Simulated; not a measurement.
# Reflectivity of VBiO₄

Clinobisvanite (VBiO₄), space group C2/c (No. 15), a = 7.247 Å, b = 11.697 Å, c = 5.090 Å and β = 134.2°. The program computed the response with PBEsol and spin–orbit coupling, for independent particles, on a mesh of 6 × 6 × 6 k-points with the bands interpolated in between, with Gaussian lines of 0.17 eV full width. The curve follows from the dielectric function for the field along z.

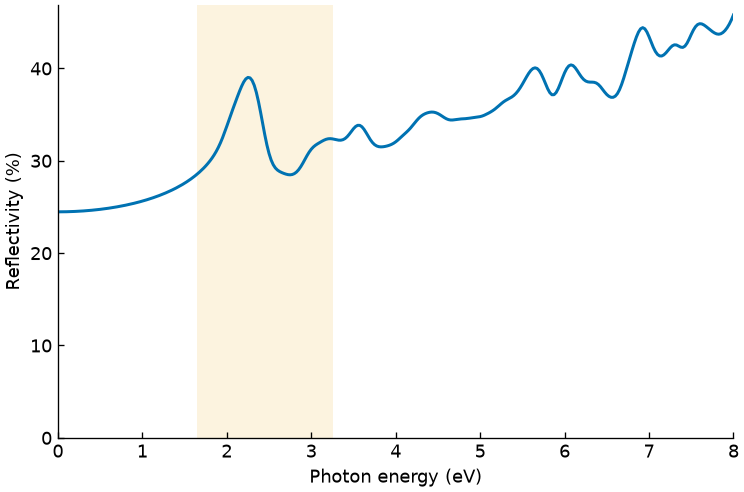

At normal incidence a surface in air reflects 25.6 % of light of 1.0 eV. Visible light is shaded.

The attraction between electron and hole is left out; it would move strength to lower energies. Local fields are left out too. Since PBEsol tends to underestimate gaps, a measured spectrum probably starts at higher energy, and what the run absorbs below the true gap is an error of the functional.

Run time: 22 min on 8 threads of Arm Neoverse V1, shared host (SCF, optical response and bands, PBEsol, spin-orbit, VBiO4, 12 atoms, k-mesh 4×4×5, cutoff 420 eV, dense mesh 6×6×6).
